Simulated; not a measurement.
Run report: MnHg, single-point calculation

- system: MnHg (Pm-3m, 2 atoms in the cell)
- method: DFT, RPBE, all-electron datasets made for the crystal, spin-polarised

The structure derives from an entry of the Crystallography Open Database. Figures and captions count atoms from 1; the log counts them from 0 in places.

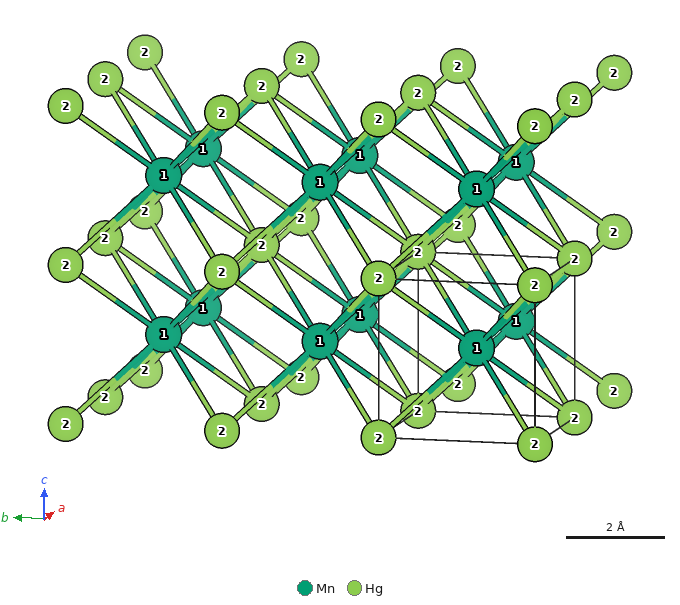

The input geometry (ball-and-stick view of the cell of the calculation, repeated 2 × 3 × 2, seen at an oblique angle; atoms are numbered from 1 in the order of the input). An atom can appear more than once, as a periodic image.

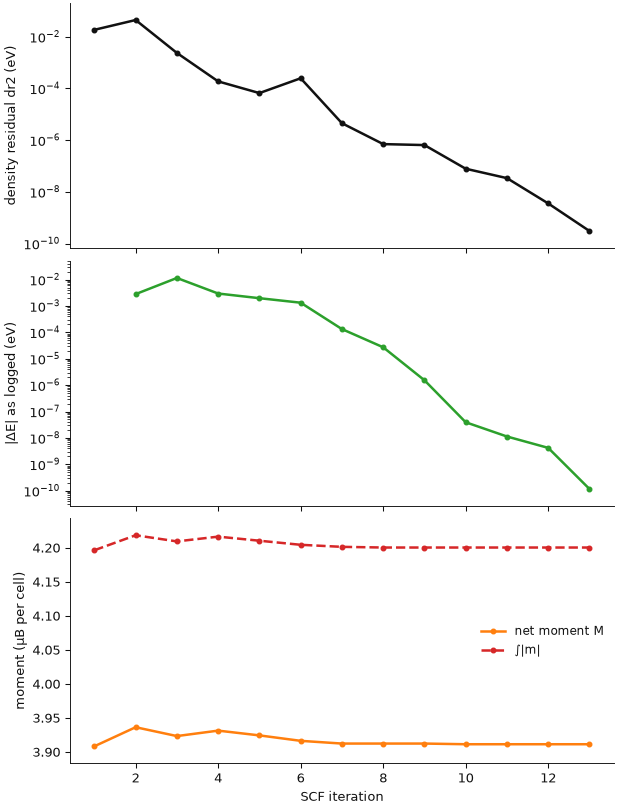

Convergence of the self-consistent field: density residual dr2, size of the energy change and magnetic moment against the SCF iteration. The residual falls unevenly and jumps up by a factor of two or more 2 times on the way down. The net moment stays at 3.9 μB per cell.

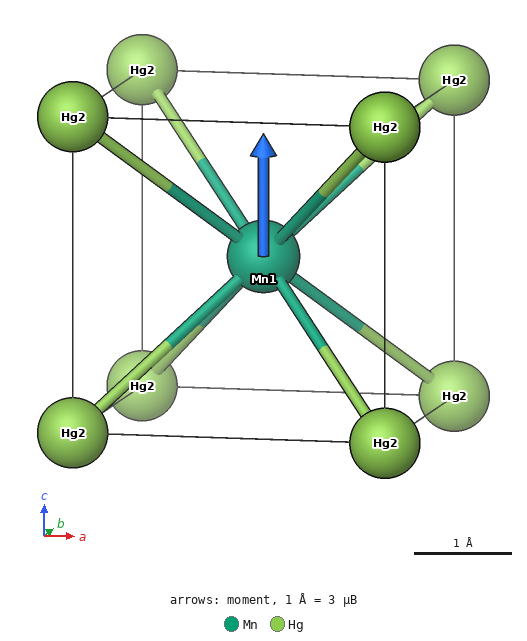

Magnetic moments of the sites as blue arrows (ball-and-stick view of the cell of the calculation, seen slightly off an axis; atoms are numbered from 1 in the order of the input); small moments hardly show. The run is collinear, so the axis drawn is arbitrary. Site moments: Mn1 (3.90 μB). They are counted near the atoms and needn't add up to the moment of the cell.

The input that produced these results follows, with the program's output.

**Input**
```yaml
crystal:
  lattice:
    - [3.315, 0.0, 0.0]
    - [0.0, 3.315, 0.0]
    - [0.0, 0.0, 3.315]
  atoms:
    - { symbol: Mn, position: [0.5, 0.5, 0.5], spin: 4.0 }
    - { symbol: Hg, position: [0.0, 0.0, 0.0] }
magnetization:
  spin_polarized: true
kpoints:
  mp_grid: { grid: [9, 9, 9] }
scf:
  occupations: { method: fermi_dirac, width: 0.05 }
  convergence: { dr2_threshold: 1.0e-09 }
  algorithm: density_mixing
hamiltonian:
  xc: rpbe
  pseudopotentials: { kind: all_electron, datasets: crystal }
output:
  forces: true
  stress: true
  eigenvalues: true
  efg: { contact_densities: true }
```

Run as:
```bash
dft run input.yaml --threads 1 --pin off --max-ram 3072MiB --backend cpu --events-out ev --progress --plain --runs-dir out
```

**What the program printed**
```
hamiltonian.pseudopotentials.datasets: crystal makes datasets for this crystal and solves the spheres of its atoms anew in each pass: cutoff 260.0 eV, the density's 1040.0 eV; recipe 454af5f4b85e.33, for an error of 0.50 meV an atom under PBE, 1.0 meV for the cell; an energy difference from a run of another recipe may be off by several times the error for the cell, under r2SCAN by more, where some 0.1 meV an atom stays at smaller errors; Mn in spheres of 1.376 Å, 15 of its electrons in bands; Hg in spheres of 1.376 Å, 20 of its electrons in bands
Hg: output.efg is read without spin–orbit coupling, which moves field gradients at and beside such atoms by some per cent and up to a factor of two; PAW files take it under magnetization.noncollinear and magnetization.spin_orbit
Engine: dft, aarch64-unknown-linux-gnu
Pseudopotentials: kind: all_electron
Pseudopotential: Mn, paw, valence charge 15, recommended cutoff 260 eV (normal), crystal/all_electron/pbe/scalar/gaussian/Mn, Koelling and Harmon's equation, gaussian nucleus
Pseudopotential: Hg, paw, valence charge 20, recommended cutoff 260 eV (normal), crystal/all_electron/pbe/scalar/gaussian/Hg, Koelling and Harmon's equation, gaussian nucleus
Functional definition: RPBE
  parameter kappa = 0.804
  parameter beta = 0.06672455060314922
  exchange = rpbe_x(kappa = kappa, mu = beta*pi^2/3)
  correlation = pbe_c(beta = beta)
a search for the magnetic state begins, with frozen cores and fixed partial waves. It gives no result and prints no iterations
the search for the magnetic state of this step took 14 SCF iterations with frozen cores. It stayed in its first state, in which the spheres begin
Crystal: 2 atoms, lattice volume = 36.429 Å³
Basis set: ecut = 260 eV, 341 PW (Γ), exchange–correlation on 36×36×36 points (8 copies of the dense FFT grid, shifted against one another)
Bands: 24, of which v1, the nominal top of the filled ones, is band 18 counted from 1 (17 counted from 0)
Symmetry: 48 space group operations
Space group: Pm-3m (ITA 221), of the structure as read, at distance tolerance 3.3e-5 Å
Magnetic group: BNS 221.92 (UNI 1594), of the structure as read, at distance tolerance 3.3e-5 Å
k-points: 35 of 729
Non-local potential: Mn, projectors of the file, l = 0: 3, l = 1: 2, l = 2: 2
Non-local potential: Hg, projectors of the file, l = 0: 3, l = 1: 2, l = 2: 2
PAW form: soft (Blöchl's): semilocal exchange-correlation on the pseudo side does not see the compensation charge
PAW one-centre angular grid: Mn, 590 points (default); XC on its mesh's 1939 points in the sphere
PAW one-centre angular grid: Hg, 590 points (default); XC on its mesh's 1813 points in the sphere
Initial density: read from a saved state, or passed on in memory by an earlier SCF of this step, an earlier step, the calling program or the single point that the run made first
Starting moments: Σ|m| = 4 μB on 1 of 2 sites; this step starts from the density that it was given
Initial wavefunctions: pseudopotential atomic-orbital guess
Functional: x = rpbe, c = pbe(β = 0.06672455060314922)
iter 1 solved again at ethr=4.28e-5 eV; its pass at ethr=1.00e-1 eV (dr2=1.50e-2 eV) is discarded
SCF iter   1: F=—  HF=-565376.627222 eV  |F-HF|=—  |Δ(HF+E_count)|=         —  Δρ=8.88e-3 (↑8.88e-3 ↓4.25e-3)  dr2=1.85e-2  dr2_m=3.05e-3  M=3.908 μB ∫|m|=4.196 μB  β_m=0.30  ethr=4.28e-5  ⟨swp⟩=4.2  Hψ=10109  notcnv=0
preconditioner: auto → Kerker (q_TF=auto, 2.710 Å⁻¹)  [metal: Δε(μ)=0.034 eV  Ē_g=10.568 eV  σ=0.050 eV  W_gap=0.16  n_scr=18 (ndim 8)  ℏωp=26.8 eV  f_vac=0.000  D(μ)=2.09/eV (n_scr^D=18)]
spin=Collinear: Kerker preconditioning applied to the charge; magnetization (m = ρ↑ − ρ↓) channel mixes plain (no charge-response kernel on spin).
SCF iter   2: F=—  HF=-565376.624413 eV  |F-HF|=—  |Δ(HF+E_count)|=   2.81e-3  Δρ=8.97e-3 (↑8.97e-3 ↓5.50e-3)  dr2=4.43e-2  dr2_m=1.59e-3  M=3.936 μB ∫|m|=4.218 μB  β_m=0.49  ethr=4.28e-5  ⟨swp⟩=3.1  Hψ=3924  notcnv=0
SCF iter   3: F=—  HF=-565376.635935 eV  |F-HF|=—  |Δ(HF+E_count)|=   1.15e-2  Δρ=2.29e-3 (↑2.29e-3 ↓1.41e-3)  dr2=2.36e-3  dr2_m=1.48e-4  M=3.923 μB ∫|m|=4.209 μB  β_m=0.51  ethr=4.28e-5  ⟨swp⟩=3.0  Hψ=4403  notcnv=0
iter 4 solved again at ethr=5.38e-7 eV; its pass at ethr=6.75e-6 eV (dr2=1.88e-4 eV) is discarded
SCF iter   4: F=—  HF=-565376.638897 eV  |F-HF|=—  |Δ(HF+E_count)|=   2.96e-3  Δρ=4.29e-4 (↑3.01e-4 ↓4.29e-4)  dr2=1.87e-4  dr2_m=7.23e-6  M=3.931 μB ∫|m|=4.216 μB  β_m=0.51  ethr=5.38e-7  ⟨swp⟩=2.0  Hψ=7869  notcnv=0  defer=1
SCF iter   5: F=—  HF=-565376.640872 eV  |F-HF|=—  |Δ(HF+E_count)|=   1.97e-3  Δρ=3.61e-4 (↑2.59e-4 ↓3.61e-4)  dr2=6.60e-5  dr2_m=1.26e-5  M=3.924 μB ∫|m|=4.210 μB  β_m=0.75  ethr=5.34e-7  ⟨swp⟩=3.0  Hψ=3490  notcnv=0
SCF iter   6: F=—  HF=-565376.642201 eV  |F-HF|=—  |Δ(HF+E_count)|=   1.33e-3  Δρ=6.19e-4 (↑2.48e-4 ↓6.19e-4)  dr2=2.47e-4  dr2_m=2.39e-5  M=3.916 μB ∫|m|=4.204 μB  β_m=0.88  ethr=1.89e-7  ⟨swp⟩=3.1  Hψ=3622  notcnv=0
SCF iter   7: F=—  HF=-565376.642334 eV  |F-HF|=—  |Δ(HF+E_count)|=   1.33e-4  Δρ=6.94e-5 (↑6.59e-5 ↓6.94e-5)  dr2=4.51e-6  dr2_m=1.66e-8  M=3.912 μB ∫|m|=4.201 μB  β_m=0.82  ethr=1.89e-7  ⟨swp⟩=3.0  Hψ=3365  notcnv=0
SCF iter   8: F=—  HF=-565376.642361 eV  |F-HF|=—  |Δ(HF+E_count)|=   2.72e-5  Δρ=3.41e-5 (↑3.41e-5 ↓3.27e-5)  dr2=7.01e-7  dr2_m=9.84e-9  M=3.912 μB ∫|m|=4.200 μB  β_m=0.82  ethr=1.29e-8  ⟨swp⟩=3.0  Hψ=4437  notcnv=0
SCF iter   9: F=—  HF=-565376.642363 eV  |F-HF|=—  |Δ(HF+E_count)|=   1.53e-6  Δρ=2.47e-5 (↑2.31e-5 ↓2.47e-5)  dr2=6.43e-7  dr2_m=1.14e-9  M=3.912 μB ∫|m|=4.200 μB  β_m=0.91  ethr=2.00e-9  ⟨swp⟩=3.0  Hψ=3515  notcnv=0
SCF iter  10: F=—  HF=-565376.642363 eV  |F-HF|=—  |Δ(HF+E_count)|=   3.92e-8  Δρ=7.55e-6 (↑5.33e-6 ↓7.55e-6)  dr2=7.81e-8  dr2_m=1.10e-9  M=3.911 μB ∫|m|=4.200 μB  β_m=0.95  ethr=1.84e-9  ⟨swp⟩=3.0  Hψ=3200  notcnv=0
SCF iter  11: F=—  HF=-565376.642363 eV  |F-HF|=—  |Δ(HF+E_count)|=   1.13e-8  Δρ=5.22e-6 (↑3.24e-6 ↓5.22e-6)  dr2=3.38e-8  dr2_m=7.98e-10  M=3.911 μB ∫|m|=4.200 μB  β_m=0.98  ethr=2.23e-10  ⟨swp⟩=2.3  Hψ=2956  notcnv=0
SCF iter  12: F=—  HF=-565376.642363 eV  |F-HF|=—  |Δ(HF+E_count)|=   4.19e-9  Δρ=1.70e-6 (↑8.32e-7 ↓1.70e-6)  dr2=3.55e-9  dr2_m=1.33e-10  M=3.911 μB ∫|m|=4.200 μB  β_m=0.99  ethr=9.65e-11  ⟨swp⟩=2.2  Hψ=2944  notcnv=0
SCF iter  13: F=-565376.642363 eV  HF=-565376.642363 eV  |F-HF|=5.82e-10  |Δ(HF+E_count)|=  1.16e-10  Δρ=5.15e-7 (↑4.80e-7 ↓5.15e-7)  dr2=3.04e-10  dr2_m=2.82e-12  M=3.911 μB ∫|m|=4.200 μB  ethr=1.01e-11  ⟨swp⟩=3.0  Hψ=3413  notcnv=0
SCF 1 converged in 13 iterations: F = -565376.642368 eV  dr2 = 3.04e-10
  Residual-converged pass: ⟨swp⟩=3.0  Hψ=2928  notcnv=0  max |occ|·‖R‖ = 6.7e-7 eV (tolerance 6.7e-7 eV)  dr2=3.00e-10  dr2_m=2.80e-12  dr2_onsite=4.30e-10  max |Δocc| = 6.0e-11
  greatest PAW one-centre occupation: 1.018 electrons in one spin orbital (limit 2), on the Mn atom at site 0 (counted from 0), in its partial waves of l = 1
SCF converged after 13 iterations
Magnetization: 3.9114 μB (19.4557 up, 15.5443 down)
Absolute magnetization: 4.2002 μB (∫|ρ↑−ρ↓|)
Spin contamination: 0.0485 ħ² per cell (⟨S²⟩ above its minimum at these occupations)
Per-site moments (μB) at R_I (Å): [(3.9033901510091105, 1.1842356130874832), (-0.032504372322623515, 1.1842356130874832)]
Free energy (F): -565376.642368 eV
Harris-Foulkes:  -565376.642368 eV  (|F-HF|=5.82e-10)
Internal energy: -565376.626489 eV  (E = F + TS)
E sigma→0 (E₀):  -565376.634428 eV
Entropy (-TS):   -0.015879 eV (-7.940 meV/atom)
Past the cutoff: the bands carry plane waves up to 1.75 times it, of which those up to 1.5 times it add -0.000643 eV an atom, each by itself; the spheres take 0.000360 eV an atom off the energy for waves past 1.75 times it
By the cutoff:   a pressure is off by up to 0.008 GPa (1.2 times the spheres' own share and the shells' term, over an atom's volume, and 0.004 GPa: a bound that held against runs at twice the plane waves)
Past the cutoffs: a stress includes 0.0014 GPa for waves and charges beyond them, in addition to the slope of what the spheres take
In the spheres:  the bands' charges fall short by 1.9e-6 e at most (sound up to 1e-3)
Fermi energy:    18.564236 eV
--- Per-component energies (eV) ---
  E_band       = -517.960869
  E_kinetic    = 286.236005
  E_local      = -3050.348651  (includes V_loc(G=0)·N_el)
  E_nonlocal   = -278.651709
  E_hartree    = 1569.755307
  E_xc         = -100.746116
  E_vxc        = -130.887837  (∫ρ·V_xc dr)
  E_paw        = -569292.798353  (= ΣΔE_a)
  E_vpaw       = -10870.216439  (= ΣTr[D̂ρ^β])
  E_ewald      = -4896.471318
  E_smearing   = -0.015879  (= −TS)
  E_closure    = 10386.398345  (closes the sum)
  Σ components = -565376.642368   (vs F -565376.642368, Δ=0.00e0)
  The terms above E_closure are by the made datasets' own strengths, without shells solved beside the bands.
--- Forces (eV/Å), atoms counted from 1 ---
  atom   1  Mn    -0.00000000    -0.00000000    -0.00000000
  atom   2  Hg    -0.00000000     0.00000000    -0.00000000
  max |Σ_I F_I| component: 4.34e-30 eV/Å
--- Stress (GPa, compression-positive) ---
        3.981958       0.000000       0.000000
        0.000000       3.981958      -0.000000
        0.000000       0.000000       3.981958
  P = ⅓ Tr σ = 3.9820 GPa (39.820 kbar)
--- PAW observables at the nuclei: V_zz in 10²¹ V/m², potentials from the cell's mean, atoms counted from 1 ---
  atom   1  Mn V_zz =    +0.000000   η = 0.0000   by run symmetry: forbidden
            electrostatic potential = -3036.847111 V   contact ρ = 87900.861627 e/Å³   contact ρ_s (e/Å³): all electrons -2.500674, valence +8.396607
  atom   2  Hg V_zz =    -0.000000   η = 0.0000   by run symmetry: forbidden
            electrostatic potential = -16795.963888 V   contact ρ = 14130279.984085 e/Å³   contact ρ_s (e/Å³): all electrons -26.549542, valence -26.467700
--- Band table (eV; the first three rows and the last of 70) ---
  k-point 0 ↑: bands = ["-96.9947", "-63.0512", "-45.4408", "-45.4408", "-45.4408", "-31.7351", "-31.7351", "-31.7351", "8.8805", "10.2322", "10.2322", "11.3702", "11.3702", "11.3702", "15.5262", "15.5262", "16.3963", "16.3963", "16.3963", "23.3524", "23.3524"]
  k-point 1 ↑: bands = ["-96.9947", "-63.0511", "-45.4422", "-45.4406", "-45.4406", "-31.7371", "-31.7350", "-31.7350", "9.0717", "10.2646", "10.3234", "11.3323", "11.3323", "11.3873", "15.4859", "15.5485", "16.2963", "16.2963", "16.3715", "21.9401", "23.7190"]
  k-point 2 ↑: bands = ["-96.9946", "-63.0508", "-45.4458", "-45.4404", "-45.4404", "-31.7419", "-31.7348", "-31.7348", "9.5759", "10.3491", "10.6311", "11.2378", "11.2378", "11.4315", "15.3807", "15.5621", "16.0695", "16.0695", "16.3079", "19.6644", "24.7286"]
  k-point 34 ↓: bands = ["-96.9636", "-58.8929", "-45.4157", "-45.4156", "-45.4156", "-27.6439", "-27.6439", "-27.6439", "10.4314", "10.4597", "10.4597", "11.9235", "11.9235", "16.2755", "17.0770", "17.0770", "19.5464", "20.4388", "20.4388", "22.4280", "23.4039"]
```

**Summary**

- outcome: converged
- space group (tolerance 0.01 Å): Pm-3m (221)
- electrons in bands (core shells apart): 35
- free energy: −565376.6424 eV
- Fermi energy: 18.564 eV
- net moment of the cell: 3.91 μB
- integrated absolute moment: 4.20 μB
- pressure: 3.98 GPa
- largest force (length of the vector): under 0.001 eV/Å
- hardware: 1 thread of Arm Neoverse N1, 16 GiB of memory available, shared host
- wall time: 38 s
- peak memory: 0.71 GiB

**Notes**

Settings chosen away from the usual ones: hamiltonian.xc = "rpbe", scf.convergence.dr2_threshold = 1e-09, scf.algorithm = "density_mixing". Warnings of the run: the field gradients leave out spin–orbit coupling. Spin–orbit coupling is left out, which matters for Hg.
